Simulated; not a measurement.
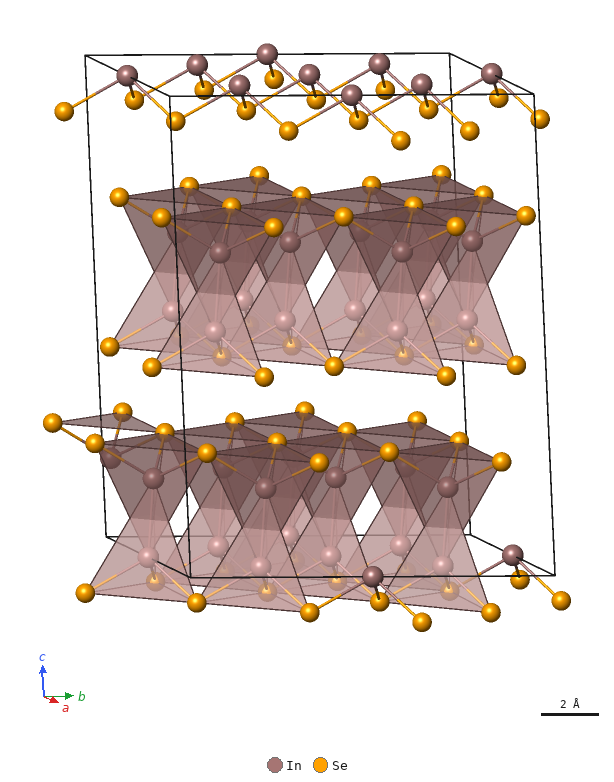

Fig. 1: The starting structure (polyhedral view of the cell of the calculation, seen slightly off an axis; polyhedra are completed across the faces of the cell). An atom can appear more than once, as a periodic image.

## Run report: In31Se32, geometry relaxation (part 1 of 5)

The run: geometry relaxation of In31Se32 (defect cell, 63 atoms in the cell). Method and program: DFT PBE, scalar-relativistic, plane waves, PAW, spin-polarised.

The structure derives from an entry of the Crystallography Open Database.

Output
```
settings of this run that can trade accuracy for cost: output.eigenvalues: false. Do not mix this run's numbers with those of runs without the same settings; the input reference describes each key
Engine: dft, aarch64-unknown-linux-gnu
Pseudopotentials: kind: paw
Pseudopotential: In, paw, valence charge 13, recommended cutoff 420 eV (normal), In.paw
Pseudopotential: Se, paw, valence charge 16, recommended cutoff 420 eV (normal), Se.paw
Functional definition: PBE
  parameter kappa = 0.804
  parameter beta = 0.06672455060314922
  exchange = pbe_x(kappa = kappa, mu = beta*pi^2/3)
  correlation = pbe_c(beta = beta)
Crystal: 63 atoms, lattice volume = 1871.169 Å³
Basis set: ecut = 420 eV, 36627 PW (Γ), exchange–correlation on 108×192×240 points (8 copies of the dense FFT grid, shifted against one another)
Bands: 551, of which v1, the nominal top of the filled ones, is band 458 counted from 1 (457 counted from 0)
Symmetry: 1 space group operations
Space group: P1 (ITA 1), of the structure as read, at distance tolerance 1.2e-4 Å
Magnetic group: BNS 1.1 (UNI 1), of the structure as read, at distance tolerance 1.2e-4 Å
k-points: 2
Non-local potential: In, projectors of the file, l = 0: 2, l = 1: 2, l = 2: 2, l = 3: 2
Non-local potential: Se, projectors of the file, l = 0: 2, l = 1: 2, l = 2: 3, l = 3: 1
PAW form: soft (Blöchl's): semilocal exchange-correlation on the pseudo side does not see the compensation charge
PAW one-centre angular grid: In, 590 points (default); XC on 64 Gauss nodes
PAW one-centre angular grid: Se, 590 points (default); XC on 64 Gauss nodes
Starting moments: Σ|m| = 2 μB on 4 of 63 sites
Initial wavefunctions: pseudopotential atomic-orbital guess
Functional: x = pbe(κ = 0.804, μ = 0.2195149727645171), c = pbe(β = 0.06672455060314922)
SCF iter   1: F=—  HF=-348613.302026 eV  |F-HF|=—  |Δ(HF+E_count)|=         —  Δρ=2.66e-2 (↑2.66e-2 ↓2.56e-2)  dr2=2.37e2  dr2_m=1.20e0  M=0.385 μB ∫|m|=0.570 μB  β_m=0.30  ethr=3.10e-3  ⟨swp⟩=6.0  Hψ=8619  notcnv=0
preconditioner: auto → Kerker (q_TF=auto, 2.422 Å⁻¹)  [metal: Δε(μ)=0.011 eV  Ē_g=14.515 eV  σ=0.050 eV  W_gap=0.12  n_scr=444 (ndim 8)  ℏωp=20.9 eV  f_vac=0.039  D(μ)=15.05/eV (n_scr^D=54)]
spin=Collinear: Kerker preconditioning applied to the charge; magnetization (m = ρ↑ − ρ↓) channel mixes plain (no charge-response kernel on spin).
SCF iter   2: F=—  HF=-348597.171714 eV  |F-HF|=—  |Δ(HF+E_count)|=    1.61e1  Δρ=1.90e-2 (↑1.90e-2 ↓1.80e-2)  dr2=1.37e2  dr2_m=5.94e-1  M=0.021 μB ∫|m|=0.286 μB  β_m=0.30  ethr=3.10e-3  ⟨swp⟩=2.0  Hψ=2566  notcnv=0  defer=342
preconditioner: auto → Resta (q_TF=auto, 2.422 Å⁻¹)  ε∞=3.1  [insulator: Δε(μ)=0.143 eV  Ē_g=14.331 eV  σ=0.050 eV  W_gap=0.96  n_scr=444 (ndim 8)  ℏωp=20.9 eV  f_vac=0.039  D(μ)=1.62/eV (n_scr^D=2)  ε∞_Penn≈3.1]
spin=Collinear: Resta preconditioning applied to the charge; magnetization (m = ρ↑ − ρ↓) channel mixes plain (no charge-response kernel on spin).
SCF iter   3: F=—  HF=-348575.117825 eV  |F-HF|=—  |Δ(HF+E_count)|=    2.21e1  Δρ=8.86e-3 (↑8.86e-3 ↓8.70e-3)  dr2=1.51e1  dr2_m=3.00e-1  M=0.736 μB ∫|m|=0.805 μB  β_m=0.30  ethr=3.10e-3  ⟨swp⟩=4.8  Hψ=3144  notcnv=0  defer=342
SCF iter   4: F=—  HF=-348573.354587 eV  |F-HF|=—  |Δ(HF+E_count)|=    1.76e0  Δρ=6.56e-3 (↑6.56e-3 ↓6.34e-3)  dr2=5.64e0  dr2_m=1.51e-1  M=0.004 μB ∫|m|=0.174 μB  β_m=0.30  ethr=1.66e-3  ⟨swp⟩=2.5  Hψ=2577  notcnv=0  defer=346
SCF iter   5: F=—  HF=-348572.481970 eV  |F-HF|=—  |Δ(HF+E_count)|=   8.73e-1  Δρ=4.64e-3 (↑4.28e-3 ↓4.64e-3)  dr2=4.49e0  dr2_m=7.46e-2  M=0.042 μB ∫|m|=0.124 μB  β_m=0.30  ethr=6.17e-4  ⟨swp⟩=4.0  Hψ=2384  notcnv=0  defer=346
SCF iter   6: F=—  HF=-348572.425480 eV  |F-HF|=—  |Δ(HF+E_count)|=   5.65e-2  Δρ=3.17e-3 (↑3.10e-3 ↓3.17e-3)  dr2=1.93e0  dr2_m=3.71e-2  M=0.003 μB ∫|m|=0.109 μB  β_m=0.30  ethr=4.91e-4  ⟨swp⟩=2.0  Hψ=2576  notcnv=0  defer=354
SCF iter   7: F=—  HF=-348572.206506 eV  |F-HF|=—  |Δ(HF+E_count)|=   2.19e-1  Δρ=2.01e-3 (↑1.73e-3 ↓2.01e-3)  dr2=4.86e-1  dr2_m=1.81e-2  M=0.135 μB ∫|m|=0.182 μB  β_m=0.30  ethr=2.11e-4  ⟨swp⟩=3.5  Hψ=2254  notcnv=0  defer=354
SCF iter   8: F=—  HF=-348572.212151 eV  |F-HF|=—  |Δ(HF+E_count)|=   5.64e-3  Δρ=1.72e-3 (↑1.72e-3 ↓1.48e-3)  dr2=6.08e-1  dr2_m=1.06e-2  M=0.410 μB ∫|m|=0.435 μB  β_m=0.30  ethr=5.32e-5  ⟨swp⟩=2.2  Hψ=2321  notcnv=0  defer=354
SCF iter   9: F=—  HF=-348572.237221 eV  |F-HF|=—  |Δ(HF+E_count)|=   2.51e-2  Δρ=1.28e-3 (↑1.16e-3 ↓1.28e-3)  dr2=4.25e-1  dr2_m=4.53e-3  M=0.158 μB ∫|m|=0.205 μB  β_m=0.30  ethr=5.32e-5  ⟨swp⟩=2.0  Hψ=2571  notcnv=0  defer=346
Mixer restart at iter 9: flushing history
spin-set hold released at iteration 9 (site moments contracting): the magnetisation degrees of freedom join the quasi-Newton model from the next iteration; the mixer history was flushed
SCF iter  10: F=—  HF=-348572.281729 eV  |F-HF|=—  |Δ(HF+E_count)|=   4.45e-2  Δρ=2.03e-3 (↑1.74e-3 ↓2.03e-3)  dr2=1.45e0  dr2_m=2.89e-3  M=0.253 μB ∫|m|=0.281 μB  β_m=0.16  ethr=4.65e-5  ⟨swp⟩=2.0  Hψ=2313  notcnv=0  defer=346  recentre
SCF iter  11: F=—  HF=-348572.221765 eV  |F-HF|=—  |Δ(HF+E_count)|=   6.00e-2  Δρ=9.81e-4 (↑4.65e-4 ↓9.81e-4)  dr2=7.38e-2  dr2_m=5.71e-3  M=0.397 μB ∫|m|=0.429 μB  β_m=0.23  ethr=4.65e-5  ⟨swp⟩=2.0  Hψ=2320  notcnv=0  defer=346
SCF iter  12: F=—  HF=-348572.228382 eV  |F-HF|=—  |Δ(HF+E_count)|=   6.62e-3  Δρ=9.53e-4 (↑9.53e-4 ↓7.06e-4)  dr2=1.57e-2  dr2_m=1.11e-2  M=0.627 μB ∫|m|=0.665 μB  β_m=0.54  ethr=8.06e-6  ⟨swp⟩=2.0  Hψ=2292  notcnv=0  defer=346
SCF iter  13: F=—  HF=-348572.246345 eV  |F-HF|=—  |Δ(HF+E_count)|=   1.80e-2  Δρ=7.95e-4 (↑7.95e-4 ↓7.55e-4)  dr2=2.97e-2  dr2_m=8.46e-3  M=0.814 μB ∫|m|=0.868 μB  β_m=0.46  ethr=1.71e-6  ⟨swp⟩=2.0  Hψ=3040  notcnv=0  defer=346
SCF iter  14: F=—  HF=-348572.257093 eV  |F-HF|=—  |Δ(HF+E_count)|=   1.07e-2  Δρ=4.19e-4 (↑2.79e-4 ↓4.19e-4)  dr2=7.78e-3  dr2_m=1.77e-3  M=0.850 μB ∫|m|=0.934 μB  β_m=0.64  ethr=1.71e-6  ⟨swp⟩=2.0  Hψ=3181  notcnv=0  defer=346
SCF iter  15: F=—  HF=-348572.260563 eV  |F-HF|=—  |Δ(HF+E_count)|=   3.47e-3  Δρ=2.00e-4 (↑8.14e-5 ↓2.00e-4)  dr2=8.11e-3  dr2_m=1.09e-4  M=0.858 μB ∫|m|=0.991 μB  β_m=0.57  ethr=8.50e-7  ⟨swp⟩=2.2  Hψ=3171  notcnv=0  defer=346
SCF iter  16: F=—  HF=-348572.260426 eV  |F-HF|=—  |Δ(HF+E_count)|=   1.38e-4  Δρ=1.19e-4 (↑1.07e-4 ↓1.19e-4)  dr2=4.25e-3  dr2_m=2.07e-5  M=0.841 μB ∫|m|=0.995 μB  β_m=0.61  ethr=8.50e-7  ⟨swp⟩=2.0  Hψ=2307  notcnv=0  defer=346
SCF iter  17: F=—  HF=-348572.260198 eV  |F-HF|=—  |Δ(HF+E_count)|=   2.27e-4  Δρ=8.90e-5 (↑6.94e-5 ↓8.90e-5)  dr2=1.88e-3  dr2_m=1.68e-5  M=0.821 μB ∫|m|=0.989 μB  β_m=0.80  ethr=4.64e-7  ⟨swp⟩=1.8  Hψ=1886  notcnv=0  defer=346
SCF iter  18: F=—  HF=-348572.260050 eV  |F-HF|=—  |Δ(HF+E_count)|=   1.48e-4  Δρ=6.47e-5 (↑6.47e-5 ↓5.16e-5)  dr2=3.44e-4  dr2_m=3.96e-5  M=0.785 μB ∫|m|=0.999 μB  β_m=0.80  ethr=2.06e-7  ⟨swp⟩=2.2  Hψ=2625  notcnv=0  defer=346
SCF iter  19: F=—  HF=-348572.260114 eV  |F-HF|=—  |Δ(HF+E_count)|=   6.36e-5  Δρ=2.96e-5 (↑2.96e-5 ↓2.50e-5)  dr2=2.22e-5  dr2_m=1.17e-5  M=0.760 μB ∫|m|=0.999 μB  β_m=0.90  ethr=6.83e-9  ⟨swp⟩=2.0  Hψ=7117  notcnv=0
SCF iter  20: F=—  HF=-348572.260181 eV  |F-HF|=—  |Δ(HF+E_count)|=   6.70e-5  Δρ=3.28e-5 (↑2.05e-5 ↓3.28e-5)  dr2=4.32e-5  dr2_m=1.05e-5  M=0.747 μB ∫|m|=1.015 μB  β_m=0.93  ethr=2.42e-9  ⟨swp⟩=3.2  Hψ=5825  notcnv=0
SCF iter  21: F=—  HF=-348572.260286 eV  |F-HF|=—  |Δ(HF+E_count)|=   1.05e-4  Δρ=3.43e-5 (↑3.08e-5 ↓3.43e-5)  dr2=1.75e-4  dr2_m=1.08e-5  M=0.713 μB ∫|m|=1.032 μB  β_m=0.33  ethr=2.42e-9  ⟨swp⟩=3.5  Hψ=5884  notcnv=0  recentre
SCF iter  22: F=—  HF=-348572.260272 eV  |F-HF|=—  |Δ(HF+E_count)|=   1.37e-5  Δρ=2.78e-5 (↑1.80e-5 ↓2.78e-5)  dr2=2.58e-5  dr2_m=8.17e-6  M=0.721 μB ∫|m|=1.038 μB  β_m=0.34  ethr=2.42e-9  ⟨swp⟩=1.0  Hψ=5914  notcnv=0
SCF iter  23: F=—  HF=-348572.260418 eV  |F-HF|=—  |Δ(HF+E_count)|=   1.45e-4  Δρ=1.38e-5 (↑1.36e-5 ↓1.38e-5)  dr2=1.27e-5  dr2_m=2.56e-6  M=0.666 μB ∫|m|=1.083 μB  β_m=0.46  ethr=2.42e-9  ⟨swp⟩=4.0  Hψ=6604  notcnv=0
SCF iter  24: F=—  HF=-348572.260449 eV  |F-HF|=—  |Δ(HF+E_count)|=   3.18e-5  Δρ=2.07e-5 (↑3.39e-6 ↓2.07e-5)  dr2=4.29e-5  dr2_m=1.83e-6  M=0.623 μB ∫|m|=1.122 μB  β_m=0.73  ethr=1.39e-9  ⟨swp⟩=4.0  Hψ=6766  notcnv=0  recentre
SCF iter  25: F=—  HF=-348572.260444 eV  |F-HF|=—  |Δ(HF+E_count)|=   5.31e-6  Δρ=8.48e-6 (↑4.48e-6 ↓8.48e-6)  dr2=7.13e-6  dr2_m=5.80e-7  M=0.653 μB ∫|m|=1.101 μB  β_m=0.60  ethr=1.39e-9  ⟨swp⟩=3.5  Hψ=5438  notcnv=0
SCF iter  26: F=—  HF=-348572.260442 eV  |F-HF|=—  |Δ(HF+E_count)|=   1.65e-6  Δρ=1.03e-5 (↑4.34e-6 ↓1.03e-5)  dr2=6.88e-6  dr2_m=7.92e-7  M=0.655 μB ∫|m|=1.099 μB  β_m=0.55  ethr=7.79e-10  ⟨swp⟩=2.0  Hψ=4050  notcnv=0
SCF iter  27: F=-348572.260451 eV  HF=-348572.260451 eV  |F-HF|=3.43e-8  |Δ(HF+E_count)|=   8.47e-6  Δρ=2.42e-6 (↑1.36e-6 ↓2.42e-6)  dr2=2.20e-7  dr2_m=5.46e-8  M=0.642 μB ∫|m|=1.110 μB  ethr=7.52e-10  ⟨swp⟩=3.0  Hψ=5227  notcnv=0
SCF 1 converged in 27 iterations: F = -348572.260451 eV  dr2 = 2.20e-7
  greatest PAW one-centre occupation: 1.000 electrons in one spin orbital (limit 2), on the Se atom at site 31 (counted from 0), in its partial waves of l = 2
relax step   1: F+E_penalty+E_count = -348572.26045091 eV  Δ(F+E_penalty+E_count) = +0.000e0 eV  max|allowed force component| = 6.548e-1 eV/Å  Δτ_max = 0.0000 Å  (27 SCF iters, dr2 threshold 6.25e-5 eV, accepted)
Initial density: handed on by an earlier stage of this run
Starting moments: Σ|m| = 2 μB on 4 of 63 sites; this step starts from the density that it was given
Initial wavefunctions: those handed on with the density
iter 1 solved again at ethr=1.01e-4 eV; its pass at ethr=3.10e-3 eV (dr2=9.26e-1 eV) is discarded
SCF iter   1: F=—  HF=-348572.583594 eV  |F-HF|=—  |Δ(HF+E_count)|=         —  Δρ=5.87e-3 (↑5.87e-3 ↓4.26e-3)  dr2=9.30e-1  dr2_m=2.88e-1  M=0.433 μB ∫|m|=0.840 μB  β_m=0.30  ethr=1.01e-4  ⟨swp⟩=1.0  Hψ=7551  notcnv=0  defer=346
preconditioner: auto → Kerker (q_TF=auto, 2.422 Å⁻¹)  [metal: Δε(μ)=0.016 eV  Ē_g=13.806 eV  σ=0.050 eV  W_gap=0.18  n_scr=444 (ndim 8)  ℏωp=20.9 eV  f_vac=0.081  D(μ)=12.77/eV (n_scr^D=42)]
spin=Collinear: Kerker preconditioning applied to the charge; magnetization (m = ρ↑ − ρ↓) channel mixes plain (no charge-response kernel on spin).
SCF iter   2: F=—  HF=-348572.541755 eV  |F-HF|=—  |Δ(HF+E_count)|=   4.18e-2  Δρ=4.12e-3 (↑4.12e-3 ↓2.99e-3)  dr2=5.32e-1  dr2_m=1.46e-1  M=0.453 μB ∫|m|=0.827 μB  β_m=0.64  ethr=1.01e-4  ⟨swp⟩=2.0  Hψ=2099  notcnv=0  defer=346
SCF iter   3: F=—  HF=-348572.516310 eV  |F-HF|=—  |Δ(HF+E_count)|=   2.54e-2  Δρ=3.46e-4 (↑2.96e-4 ↓3.46e-4)  dr2=6.97e-2  dr2_m=2.20e-4  M=0.527 μB ∫|m|=0.800 μB  β_m=0.79  ethr=5.81e-5  ⟨swp⟩=2.0  Hψ=3136  notcnv=0  defer=346
preconditioner: auto → Resta (q_TF=auto, 2.422 Å⁻¹)  ε∞=3.3  [insulator: Δε(μ)=0.084 eV  Ē_g=13.800 eV  σ=0.050 eV  W_gap=0.52  n_scr=444 (ndim 8)  ℏωp=20.9 eV  f_vac=0.081  D(μ)=15.17/eV (n_scr^D=56)  ε∞_Penn≈3.3]
spin=Collinear: Resta preconditioning applied to the charge; magnetization (m = ρ↑ − ρ↓) channel mixes plain (no charge-response kernel on spin).
SCF iter   4: F=—  HF=-348572.512343 eV  |F-HF|=—  |Δ(HF+E_count)|=   3.97e-3  Δρ=3.54e-4 (↑2.92e-4 ↓3.54e-4)  dr2=4.28e-2  dr2_m=1.81e-4  M=0.512 μB ∫|m|=0.758 μB  β_m=0.67  ethr=7.61e-6  ⟨swp⟩=2.0  Hψ=2729  notcnv=0  defer=346
SCF iter   5: F=—  HF=-348572.507452 eV  |F-HF|=—  |Δ(HF+E_count)|=   4.89e-3  Δρ=1.68e-4 (↑9.23e-5 ↓1.68e-4)  dr2=5.27e-3  dr2_m=6.47e-5  M=0.504 μB ∫|m|=0.744 μB  β_m=0.69  ethr=4.68e-6  ⟨swp⟩=2.0  Hψ=2486  notcnv=0  defer=346
SCF iter   6: F=—  HF=-348572.508260 eV  |F-HF|=—  |Δ(HF+E_count)|=   8.08e-4  Δρ=1.49e-4 (↑9.57e-5 ↓1.49e-4)  dr2=7.28e-3  dr2_m=3.86e-5  M=0.559 μB ∫|m|=0.776 μB  β_m=0.69  ethr=5.76e-7  ⟨swp⟩=2.0  Hψ=2741  notcnv=0  defer=346
SCF iter   7: F=—  HF=-348572.507986 eV  |F-HF|=—  |Δ(HF+E_count)|=   2.73e-4  Δρ=9.72e-5 (↑3.94e-5 ↓9.72e-5)  dr2=1.72e-3  dr2_m=3.02e-5  M=0.512 μB ∫|m|=0.730 μB  β_m=0.57  ethr=5.76e-7  ⟨swp⟩=2.0  Hψ=3406  notcnv=0  defer=346
SCF iter   8: F=—  HF=-348572.507908 eV  |F-HF|=—  |Δ(HF+E_count)|=   7.87e-5  Δρ=3.35e-5 (↑2.04e-5 ↓3.35e-5)  dr2=1.38e-4  dr2_m=3.78e-6  M=0.529 μB ∫|m|=0.738 μB  β_m=0.57  ethr=1.88e-7  ⟨swp⟩=2.0  Hψ=2200  notcnv=0  defer=346
SCF iter   9: F=—  HF=-348572.507925 eV  |F-HF|=—  |Δ(HF+E_count)|=   1.69e-5  Δρ=1.81e-5 (↑1.33e-5 ↓1.81e-5)  dr2=3.41e-5  dr2_m=1.92e-6  M=0.532 μB ∫|m|=0.735 μB  β_m=0.56  ethr=1.51e-8  ⟨swp⟩=2.0  Hψ=3069  notcnv=0  defer=346
iter 10 did not close the SCF: its close was put off for a magnetic moment that had not settled (scf_convergence_deferred on its scf_iter line)
SCF iter  10: F=-348572.507942 eV  HF=-348572.507937 eV  |F-HF|=4.37e-6  |Δ(HF+E_count)|=   1.29e-5  Δρ=8.50e-6 (↑8.23e-6 ↓8.50e-6)  dr2=1.83e-6  dr2_m=9.35e-7  M=0.537 μB ∫|m|=0.733 μB  β_m=0.67  ethr=2.93e-9  ⟨swp⟩=3.0  Hψ=5861  notcnv=0
iter 11 did not close the SCF: its close was put off for a magnetic moment that had not settled (scf_convergence_deferred on its scf_iter line)
SCF iter  11: F=-348572.507946 eV  HF=-348572.507944 eV  |F-HF|=1.33e-6  |Δ(HF+E_count)|=   7.06e-6  Δρ=6.57e-6 (↑6.18e-6 ↓6.57e-6)  dr2=7.50e-7  dr2_m=6.31e-7  M=0.542 μB ∫|m|=0.730 μB  β_m=0.80  ethr=2.00e-10  ⟨swp⟩=1.0  Hψ=5898  notcnv=0
iter 12 did not close the SCF: its close was put off for a magnetic moment that had not settled (scf_convergence_deferred on its scf_iter line)
SCF iter  12: F=-348572.507949 eV  HF=-348572.507948 eV  |F-HF|=2.78e-7  |Δ(HF+E_count)|=   3.91e-6  Δρ=5.85e-6 (↑5.10e-6 ↓5.85e-6)  dr2=9.47e-7  dr2_m=4.41e-7  M=0.546 μB ∫|m|=0.727 μB  β_m=0.90  ethr=8.19e-11  ⟨swp⟩=1.0  Hψ=5785  notcnv=0
SCF iter  13: F=-348572.507951 eV  HF=-348572.507952 eV  |F-HF|=9.39e-7  |Δ(HF+E_count)|=   3.80e-6  Δρ=4.94e-6 (↑3.91e-6 ↓4.94e-6)  dr2=1.57e-6  dr2_m=2.29e-7  M=0.553 μB ∫|m|=0.724 μB  ethr=8.19e-11  ⟨swp⟩=1.0  Hψ=7071  notcnv=0
SCF 2 converged in 13 iterations: F = -348572.507951 eV  dr2 = 1.57e-6
[... from here on the iterations of each SCF are left out, up to the last one ...]
relax step   2: F+E_penalty+E_count = -348572.50795123 eV  Δ(F+E_penalty+E_count) = -2.475e-1 eV  max|allowed force component| = 5.950e-1 eV/Å  Δτ_max = 0.1983 Å  (13 SCF iters, dr2 threshold 2.68e-5 eV, accepted)
[... from here on the SCF iterations and repeated set-up lines of each step are left out, up to the last step ...]
SCF 3 converged in 13 iterations: F = -348572.769072 eV  dr2 = 2.08e-5
```

Timing: a run of the calculation behind this (63 atoms in its input) took 15 min on 8 threads of Arm Neoverse V2, with a peak memory of 12 GiB. Launch command: `dft run input.yaml --threads 8 --pin off --max-ram 16384MiB --backend cpu --events-out ev --progress --plain --runs-dir out`. The host was shared with other jobs. The program was a development build.
